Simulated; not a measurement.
**Geometry relaxation of Ga₈Sb₈N₂O (part 1 of 5)**

The run: geometry relaxation of Ga₈Sb₈N₂O (slab, 19 atoms in the cell). Method and program: DFT PBE+D3(BJ), scalar-relativistic, plane waves, PAW, no spin polarisation.

The structure derives from an entry of the Crystallography Open Database. The input holds or restrains some coordinates. Forces given for the steps count only the free coordinates. It belongs to a series of runs on one base structure; here: 1 N2O a cell, flat, over a hollow Sb-Ga site. Figures and captions count atoms from 1; the log counts them from 0 in places.

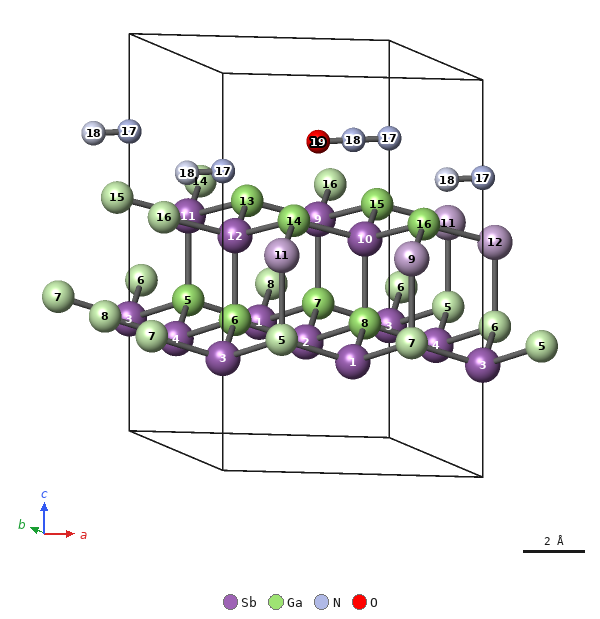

Figure 1. The structure as given in the input (ball-and-stick view of the cell of the calculation, with the vacuum cut short, seen slightly off an axis; neighbours outside the cell are drawn fainter; atoms are numbered from 1 in the order of the input). An atom can appear more than once, as a periodic image.

### The input
```yaml
crystal:
  lattice:
    - [8.6680824752, 0.0, 0.0]
    - [-4.3340412376, 7.5067796256, 0.0]
    - [0.0, 0.0, 22.4234123151]
  atoms:
    - { symbol: Sb, position: [0.5, 0.0, 0.3567699638] }
    - { symbol: Sb, position: [0.5, 0.5, 0.3567699638] }
    - { symbol: Sb, position: [0.0, 0.0, 0.3567699638] }
    - { symbol: Sb, position: [0.0, 0.5, 0.3567699638] }
    - { symbol: Ga, position: [0.1666666667, 0.8333333333, 0.3962234801] }
    - { symbol: Ga, position: [0.1666666667, 0.3333333333, 0.3962234801] }
    - { symbol: Ga, position: [0.6666666667, 0.8333333333, 0.3962234801] }
    - { symbol: Ga, position: [0.6666666667, 0.3333333333, 0.3962234801] }
    - { symbol: Sb, position: [0.6666666667, 0.8333333333, 0.5214091099] }
    - { symbol: Sb, position: [0.6666666667, 0.3333333333, 0.5214091099] }
    - { symbol: Sb, position: [0.1666666667, 0.8333333333, 0.5214091099] }
    - { symbol: Sb, position: [0.1666666667, 0.3333333333, 0.5214091099] }
    - { symbol: Ga, position: [0.3333333333, 0.6666666667, 0.5552140228] }
    - { symbol: Ga, position: [0.3333333333, 0.1666666667, 0.5552140228] }
    - { symbol: Ga, position: [0.8333333333, 0.6666666667, 0.5552140228] }
    - { symbol: Ga, position: [0.8333333333, 0.1666666667, 0.5552140228] }
    - { symbol: "N", position: [0.0, 0.0, 0.6354872647] }
    - { symbol: "N", position: [-0.1633853819, -0.0711326584, 0.6354872647] }
    - { symbol: O, position: [-0.3238606107, -0.1410045769, 0.6354872647] }
basis:
  ecutwfc: 420
kpoints:
  mp_grid: { grid: [3, 3, 1] }
hamiltonian:
  xc: pbe
  dispersion: d3bj
scf:
  occupations: { method: gaussian, width: 0.1 }
output:
  forces: true
  eigenvalues: true
  write_density: true
  write_potential: true
  elf: true
  volumetric_format: npy
relax:
  adjacent_minimum: "off"
  f_tol: 0.04
  max_steps: 100
  constraints: [{ sites: [0, 1, 2, 3, 4, 5, 6, 7] }]
efield:
  axis: 3
  dipole_correction: true
  ramp_width: 0.04
```

Launched with:
```bash
dft run input.yaml --threads 4 --pin off --max-ram 10240MiB --backend cpu --events-out ev --progress --plain --runs-dir out
```

### The program's output
```
Engine: dft, aarch64-unknown-linux-gnu
Pseudopotentials: kind: paw
Pseudopotential: Sb, paw, valence charge 15, recommended cutoff 420 eV (normal), Sb.paw
Pseudopotential: Ga, paw, valence charge 13, recommended cutoff 420 eV (normal), Ga.paw
Pseudopotential: N, paw, valence charge 5, recommended cutoff 420 eV (normal), N.paw
Pseudopotential: O, paw, valence charge 6, recommended cutoff 420 eV (normal), O.paw
Functional definition: PBE
  parameter kappa = 0.804
  parameter beta = 0.06672455060314922
  exchange = pbe_x(kappa = kappa, mu = beta*pi^2/3)
  correlation = pbe_c(beta = beta)
Crystal: 19 atoms, lattice volume = 1459.078 Å³
Basis set: ecut = 420 eV, 28533 PW (Γ), exchange–correlation on 120×120×300 points (8 copies of the dense FFT grid, shifted against one another)
Bands: 144, of which v1, the nominal top of the filled ones, is band 120 counted from 1 (119 counted from 0)
Symmetry: 1 space group operations
Space group: P1 (ITA 1), of the structure as read, at distance tolerance 1.1e-4 Å
k-points: 5 of 9 (time reversal used)
Non-local potential: Sb, projectors of the file, l = 0: 2, l = 1: 2, l = 2: 2, l = 3: 2
Non-local potential: Ga, projectors of the file, l = 0: 2, l = 1: 2, l = 2: 3, l = 3: 1
Non-local potential: N, projectors of the file, l = 0: 2, l = 1: 2, l = 2: 1
Non-local potential: O, projectors of the file, l = 0: 2, l = 1: 2, l = 2: 1
PAW form: soft (Blöchl's): semilocal exchange-correlation on the pseudo side does not see the compensation charge
PAW one-centre angular grid: Sb, 590 points (default); XC on 64 Gauss nodes
PAW one-centre angular grid: Ga, 590 points (default); XC on 64 Gauss nodes
PAW one-centre angular grid: N, 110 points (default); XC on 64 Gauss nodes
PAW one-centre angular grid: O, 110 points (default); XC on 64 Gauss nodes
Initial density: superposition of atomic densities (neutral atoms: chi_scale 0, normalization atom), corrected by the library's trained network
Initial wavefunctions: pseudopotential atomic-orbital guess
Functional: x = pbe(κ = 0.804, μ = 0.2195149727645171), c = pbe(β = 0.06672455060314922)
SCF iter   1: F=—  HF=-83472.661165 eV  |F-HF|=—  |Δ(HF+E_count)|=         —  Δρ=3.40e-3  dr2=1.57e0  ethr=1.77e-3  p=0.318 e·Å  D=3.94e-2 V/Å  ΔV_dip=-0.88 eV  dr2_dipole=5.67e-1  V_vac-E_F(+/−)=3.97/4.85 eV  ⟨swp⟩=7.0  Hψ=3074  notcnv=0  defer=12
efield: sawtooth ramp at fractional position 0.9761 (placed from the atoms, in the widest stretch of the axis that holds none; the zero of the levels goes with the place), width 0.0400; the density the first Hamiltonian is built on has a dipole p = 0.318 e·Å; the dipole correction subtracts the counter field D = 3.94e-2 V/Å, which shifts the + side's vacuum level by -0.88 eV against the − side's; the planar-averaged density in the ramp window peaks in size at 2.7e-5 e/Å³
preconditioner: auto → Resta (q_TF=auto, 2.020 Å⁻¹)  ε∞=1.9  [insulator: Δε(μ)=0.342 eV  Ē_g=12.829 eV  σ=0.100 eV  W_gap=0.98  n_scr=212 (ndim 8)  ℏωp=12.1 eV  f_vac=0.623  D(μ)=0.27/eV (n_scr^D=0)  ε∞_Penn≈1.9  vacuum switching on, ρ_ref=1.2e-2 e/Å³]
SCF iter   2: F=—  HF=-83475.832538 eV  |F-HF|=—  |Δ(HF+E_count)|=    3.17e0  Δρ=2.83e-2  dr2=1.22e2  ethr=6.53e-4  p=1.183 e·Å  D=1.47e-1 V/Å  ΔV_dip=-3.29 eV  dr2_dipole=4.80e1  V_vac-E_F(+/−)=2.89/6.18 eV  ⟨swp⟩=3.0  Hψ=1096  notcnv=0  defer=80  recentre
preconditioner: auto → LDOS  [metal: Δε(μ)=0.043 eV  Ē_g=12.648 eV  σ=0.100 eV  W_gap=0.23  n_scr=212 (ndim 8)  ℏωp=12.1 eV  f_vac=0.623  D(μ)=21.23/eV (n_scr^D=94)  β→1.0]
SCF iter   3: F=—  HF=-83472.615132 eV  |F-HF|=—  |Δ(HF+E_count)|=    3.22e0  Δρ=3.05e-3  dr2=1.12e0  ethr=6.53e-4  p=0.350 e·Å  D=4.34e-2 V/Å  ΔV_dip=-0.97 eV  dr2_dipole=3.91e-1  V_vac-E_F(+/−)=3.89/4.86 eV  ⟨swp⟩=3.0  Hψ=1073  notcnv=0  defer=22
SCF iter   4: F=—  HF=-83472.516897 eV  |F-HF|=—  |Δ(HF+E_count)|=   9.82e-2  Δρ=2.18e-3  dr2=4.11e-1  ethr=4.69e-4  p=0.432 e·Å  D=5.36e-2 V/Å  ΔV_dip=-1.20 eV  dr2_dipole=1.22e-1  V_vac-E_F(+/−)=3.69/4.90 eV  ⟨swp⟩=1.4  Hψ=840  notcnv=0  defer=25
SCF iter   5: F=—  HF=-83472.470233 eV  |F-HF|=—  |Δ(HF+E_count)|=   4.67e-2  Δρ=2.18e-3  dr2=2.37e-1  ethr=1.71e-4  p=0.553 e·Å  D=6.86e-2 V/Å  ΔV_dip=-1.54 eV  dr2_dipole=5.47e-2  V_vac-E_F(+/−)=3.42/4.96 eV  ⟨swp⟩=2.0  Hψ=1080  notcnv=0  defer=25
SCF iter   6: F=—  HF=-83472.534053 eV  |F-HF|=—  |Δ(HF+E_count)|=   6.38e-2  Δρ=4.39e-3  dr2=1.37e0  ethr=9.86e-5  p=0.618 e·Å  D=7.67e-2 V/Å  ΔV_dip=-1.72 eV  dr2_dipole=4.13e-1  V_vac-E_F(+/−)=3.36/5.08 eV  ⟨swp⟩=2.2  Hψ=1030  notcnv=0  defer=76  recentre
SCF iter   7: F=—  HF=-83472.489945 eV  |F-HF|=—  |Δ(HF+E_count)|=   4.41e-2  Δρ=2.37e-3  dr2=5.76e-1  ethr=9.86e-5  p=0.598 e·Å  D=7.41e-2 V/Å  ΔV_dip=-1.66 eV  dr2_dipole=1.91e-1  V_vac-E_F(+/−)=3.31/4.97 eV  ⟨swp⟩=1.2  Hψ=645  notcnv=0  defer=76
SCF iter   8: F=—  HF=-83472.462727 eV  |F-HF|=—  |Δ(HF+E_count)|=   2.72e-2  Δρ=8.16e-4  dr2=6.09e-2  ethr=9.86e-5  p=0.511 e·Å  D=6.34e-2 V/Å  ΔV_dip=-1.42 eV  dr2_dipole=2.15e-2  V_vac-E_F(+/−)=3.45/4.87 eV  ⟨swp⟩=2.0  Hψ=873  notcnv=0  defer=76
SCF iter   9: F=—  HF=-83472.456633 eV  |F-HF|=—  |Δ(HF+E_count)|=   6.09e-3  Δρ=3.10e-4  dr2=3.38e-3  ethr=2.54e-5  p=0.545 e·Å  D=6.76e-2 V/Å  ΔV_dip=-1.52 eV  dr2_dipole=2.87e-4  V_vac-E_F(+/−)=3.37/4.88 eV  ⟨swp⟩=1.0  Hψ=830  notcnv=0  defer=76
SCF iter  10: F=—  HF=-83472.456585 eV  |F-HF|=—  |Δ(HF+E_count)|=   4.81e-5  Δρ=1.62e-4  dr2=6.62e-4  ethr=1.41e-6  p=0.546 e·Å  D=6.77e-2 V/Å  ΔV_dip=-1.52 eV  dr2_dipole=1.86e-7  V_vac-E_F(+/−)=3.37/4.88 eV  ⟨swp⟩=2.0  Hψ=990  notcnv=0  defer=76
SCF iter  11: F=—  HF=-83472.456510 eV  |F-HF|=—  |Δ(HF+E_count)|=   7.51e-5  Δρ=9.46e-5  dr2=3.61e-4  ethr=2.76e-7  p=0.547 e·Å  D=6.78e-2 V/Å  ΔV_dip=-1.52 eV  dr2_dipole=7.19e-5  V_vac-E_F(+/−)=3.36/4.89 eV  ⟨swp⟩=2.0  Hψ=781  notcnv=0  defer=76
SCF iter  12: F=—  HF=-83472.456460 eV  |F-HF|=—  |Δ(HF+E_count)|=   4.97e-5  Δρ=3.60e-5  dr2=5.07e-5  ethr=1.50e-7  p=0.548 e·Å  D=6.80e-2 V/Å  ΔV_dip=-1.52 eV  dr2_dipole=8.95e-6  V_vac-E_F(+/−)=3.36/4.89 eV  ⟨swp⟩=2.0  Hψ=788  notcnv=0  defer=76
SCF iter  13: F=-83472.456452 eV  HF=-83472.456454 eV  |F-HF|=2.40e-6  |Δ(HF+E_count)|=   6.19e-6  Δρ=8.99e-6  dr2=3.29e-6  ethr=1.67e-8  p=0.549 e·Å  D=6.80e-2 V/Å  ΔV_dip=-1.53 eV  dr2_dipole=7.89e-7  V_vac-E_F(+/−)=3.36/4.89 eV  ⟨swp⟩=26.4  Hψ=8202  notcnv=0
SCF 1 converged in 13 iterations: F = -83472.456452 eV  dr2 = 3.29e-6
  greatest PAW one-centre occupation: 0.996 electrons in one spin orbital (limit 2), on the Sb atom at site 8 (counted from 0), in its partial waves of l = 2
relax step   1: F+E_penalty+E_count = -83472.45645167 eV  Δ(F+E_penalty+E_count) = +0.000e0 eV  max|allowed force component| = 6.130e0 eV/Å  Δτ_max = 0.0000 Å  (13 SCF iters, dr2 threshold 4.00e-5 eV, accepted)
Initial density: handed on by an earlier stage of this run
Initial wavefunctions: those handed on with the density
iter 1 solved again at ethr=9.19e-5 eV; its pass at ethr=3.10e-3 eV (dr2=2.21e-1 eV) is discarded
SCF iter   1: F=—  HF=-83473.461222 eV  |F-HF|=—  |Δ(HF+E_count)|=         —  Δρ=6.46e-3  dr2=2.20e-1  ethr=9.19e-5  p=0.549 e·Å  D=6.80e-2 V/Å  ΔV_dip=-1.53 eV  dr2_dipole=6.26e-4  V_vac-E_F(+/−)=3.36/4.89 eV  ⟨swp⟩=2.0  Hψ=2662  notcnv=0  defer=68
efield: sawtooth ramp at fractional position 0.9761 (handed on by an earlier solve), width 0.0400; the density the first Hamiltonian is built on has a dipole p = 0.549 e·Å; the dipole correction subtracts the counter field D = 6.80e-2 V/Å, which shifts the + side's vacuum level by -1.53 eV against the − side's; the planar-averaged density in the ramp window peaks in size at 3.3e-6 e/Å³
preconditioner: auto → LDOS  [metal: Δε(μ)=0.027 eV  Ē_g=12.796 eV  σ=0.100 eV  W_gap=0.15  n_scr=212 (ndim 8)  ℏωp=12.1 eV  f_vac=0.623  D(μ)=5.39/eV (n_scr^D=4)  β→1.0]
SCF iter   2: F=—  HF=-83473.466960 eV  |F-HF|=—  |Δ(HF+E_count)|=   5.74e-3  Δρ=3.45e-3  dr2=1.49e-1  ethr=9.18e-5  p=0.549 e·Å  D=6.81e-2 V/Å  ΔV_dip=-1.53 eV  dr2_dipole=1.85e-5  V_vac-E_F(+/−)=3.34/4.86 eV  ⟨swp⟩=3.0  Hψ=1633  notcnv=0  defer=68
SCF iter   3: F=—  HF=-83473.439764 eV  |F-HF|=—  |Δ(HF+E_count)|=   2.72e-2  Δρ=1.89e-3  dr2=4.97e-2  ethr=6.19e-5  p=0.556 e·Å  D=6.89e-2 V/Å  ΔV_dip=-1.55 eV  dr2_dipole=9.03e-8  V_vac-E_F(+/−)=3.34/4.89 eV  ⟨swp⟩=3.0  Hψ=1493  notcnv=0  defer=70
SCF iter   4: F=—  HF=-83473.429348 eV  |F-HF|=—  |Δ(HF+E_count)|=   1.04e-2  Δρ=3.92e-4  dr2=2.18e-3  ethr=2.07e-5  p=0.554 e·Å  D=6.87e-2 V/Å  ΔV_dip=-1.54 eV  dr2_dipole=1.53e-5  V_vac-E_F(+/−)=3.34/4.88 eV  ⟨swp⟩=2.0  Hψ=1072  notcnv=0  defer=70
SCF iter   5: F=—  HF=-83473.429174 eV  |F-HF|=—  |Δ(HF+E_count)|=   1.74e-4  Δρ=2.80e-4  dr2=1.49e-3  ethr=9.08e-7  p=0.553 e·Å  D=6.86e-2 V/Å  ΔV_dip=-1.54 eV  dr2_dipole=5.97e-6  V_vac-E_F(+/−)=3.34/4.88 eV  ⟨swp⟩=3.0  Hψ=1230  notcnv=0  defer=70
SCF iter   6: F=—  HF=-83473.428974 eV  |F-HF|=—  |Δ(HF+E_count)|=   2.01e-4  Δρ=3.93e-5  dr2=2.20e-5  ethr=6.21e-7  p=0.553 e·Å  D=6.86e-2 V/Å  ΔV_dip=-1.54 eV  dr2_dipole=5.28e-7  V_vac-E_F(+/−)=3.34/4.88 eV  ⟨swp⟩=2.0  Hψ=952  notcnv=0  defer=70
SCF iter   7: F=-83473.428992 eV  HF=-83473.428989 eV  |F-HF|=2.75e-6  |Δ(HF+E_count)|=   1.56e-5  Δρ=1.67e-5  dr2=6.02e-6  ethr=9.18e-9  p=0.553 e·Å  D=6.86e-2 V/Å  ΔV_dip=-1.54 eV  dr2_dipole=1.46e-7  V_vac-E_F(+/−)=3.34/4.88 eV  ⟨swp⟩=22.2  Hψ=7921  notcnv=0
SCF 2 converged in 7 iterations: F = -83473.428992 eV  dr2 = 6.02e-6
relax step   2: F+E_penalty+E_count = -83473.42899209 eV  Δ(F+E_penalty+E_count) = -9.725e-1 eV  max|allowed force component| = 2.343e0 eV/Å  Δτ_max = 0.1948 Å  (7 SCF iters, dr2 threshold 1.00e-4 eV, accepted)
[... from here on the SCF iterations and repeated set-up lines of each step are left out, up to the last step ...]
SCF 3 converged in 6 iterations: F = -83473.736662 eV  dr2 = 1.45e-5
relax step   3: F+E_penalty+E_count = -83473.73666185 eV  Δ(F+E_penalty+E_count) = -3.077e-1 eV  max|allowed force component| = 8.610e-1 eV/Å  Δτ_max = 0.1949 Å  (6 SCF iters, dr2 threshold 1.00e-4 eV, accepted)
SCF 4 converged in 7 iterations: F = -83473.921426 eV  dr2 = 3.52e-6
relax step   4: F+E_penalty+E_count = -83473.92142617 eV  Δ(F+E_penalty+E_count) = -1.848e-1 eV  max|allowed force component| = 3.533e-1 eV/Å  Δτ_max = 0.1947 Å  (7 SCF iters, dr2 threshold 1.00e-4 eV, accepted)
SCF 5 converged in 7 iterations: F = -83474.026897 eV  dr2 = 3.85e-6
relax step   5: F+E_penalty+E_count = -83474.02689731 eV  Δ(F+E_penalty+E_count) = -1.055e-1 eV  max|allowed force component| = 2.072e-1 eV/Å  Δτ_max = 0.2000 Å  (7 SCF iters, dr2 threshold 1.69e-5 eV, accepted)
SCF 6 converged in 7 iterations: F = -83474.090885 eV  dr2 = 6.14e-6
relax step   6: F+E_penalty+E_count = -83474.09088491 eV  Δ(F+E_penalty+E_count) = -6.399e-2 eV  max|allowed force component| = 1.009e-1 eV/Å  Δτ_max = 0.2000 Å  (7 SCF iters, dr2 threshold 7.23e-6 eV, accepted)
SCF 7 converged in 8 iterations: F = -83474.126604 eV  dr2 = 4.11e-7
relax step   7: F+E_penalty+E_count = -83474.12660405 eV  Δ(F+E_penalty+E_count) = -3.572e-2 eV  max|allowed force component| = 7.721e-2 eV/Å  Δτ_max = 0.2000 Å  (8 SCF iters, dr2 threshold 2.42e-6 eV, accepted)
SCF 8 converged in 9 iterations: F = -83474.141012 eV  dr2 = 3.52e-8
relax step   8: F+E_penalty+E_count = -83474.14101231 eV  Δ(F+E_penalty+E_count) = -1.441e-2 eV  max|allowed force component| = 8.638e-2 eV/Å  Δτ_max = 0.2000 Å  (9 SCF iters, accepted)
SCF 9 converged in 8 iterations: F = -83474.144316 eV  dr2 = 5.56e-7
relax step   9: F+E_penalty+E_count = -83474.14431566 eV  Δ(F+E_penalty+E_count) = -3.303e-3 eV  max|allowed force component| = 1.211e-1 eV/Å  Δτ_max = 0.1823 Å  (8 SCF iters, dr2 threshold 4.37e-6 eV, accepted)
SCF 10 converged in 6 iterations: F = -83474.143756 eV  dr2 = 1.11e-5
relax step  10: F+E_penalty+E_count = -83474.14375559 eV  Δ(F+E_penalty+E_count) = +5.601e-4 eV  max|allowed force component| = 1.414e-1 eV/Å  Δτ_max = 0.0581 Å  (6 SCF iters, dr2 threshold 1.47e-5 eV, rejected (line search))
SCF 11 converged in 9 iterations: F = -83474.144951 eV  dr2 = 2.05e-8
relax step  11: F+E_penalty+E_count = -83474.14495070 eV  Δ(F+E_penalty+E_count) = -6.350e-4 eV  max|allowed force component| = 3.730e-2 eV/Å  Δτ_max = 0.0290 Å  (9 SCF iters, accepted)
SCF 12 converged in 9 iterations: F = -83474.145518 eV  dr2 = 1.46e-8
relax step  12: F+E_penalty+E_count = -83474.14551829 eV  Δ(F+E_penalty+E_count) = -5.676e-4 eV  max|allowed force component| = 1.040e-1 eV/Å  Δτ_max = 0.0671 Å  (9 SCF iters, accepted)
SCF 13 converged in 9 iterations: F = -83474.145608 eV  dr2 = 1.82e-8
relax step  13: F+E_penalty+E_count = -83474.14560787 eV  Δ(F+E_penalty+E_count) = -8.958e-5 eV  max|allowed force component| = 2.923e-1 eV/Å  Δτ_max = 0.0835 Å  (9 SCF iters, accepted)
SCF 14 converged in 5 iterations: F = -83474.146416 eV  dr2 = 1.06e-5
relax step  14: F+E_penalty+E_count = -83474.14641623 eV  Δ(F+E_penalty+E_count) = -8.084e-4 eV  max|allowed force component| = 1.347e-1 eV/Å  Δτ_max = 0.0257 Å  (5 SCF iters, dr2 threshold 8.55e-5 eV, accepted)
SCF 15 converged in 5 iterations: F = -83474.146885 eV  dr2 = 1.26e-6
relax step  15: F+E_penalty+E_count = -83474.14688476 eV  Δ(F+E_penalty+E_count) = -4.685e-4 eV  max|allowed force component| = 3.135e-2 eV/Å  Δτ_max = 0.0446 Å  (5 SCF iters, dr2 threshold 3.85e-6 eV, accepted)
SCF 16 converged in 5 iterations: F = -83474.146885 eV  dr2 = 4.38e-9
```

Cost: the PBE+D3(BJ) relaxation behind this (19 atoms in its input) took 23 min on 4 threads of Arm Neoverse V1, with a peak memory of 4.1 GiB. The host was shared with other jobs. The program was a development build.
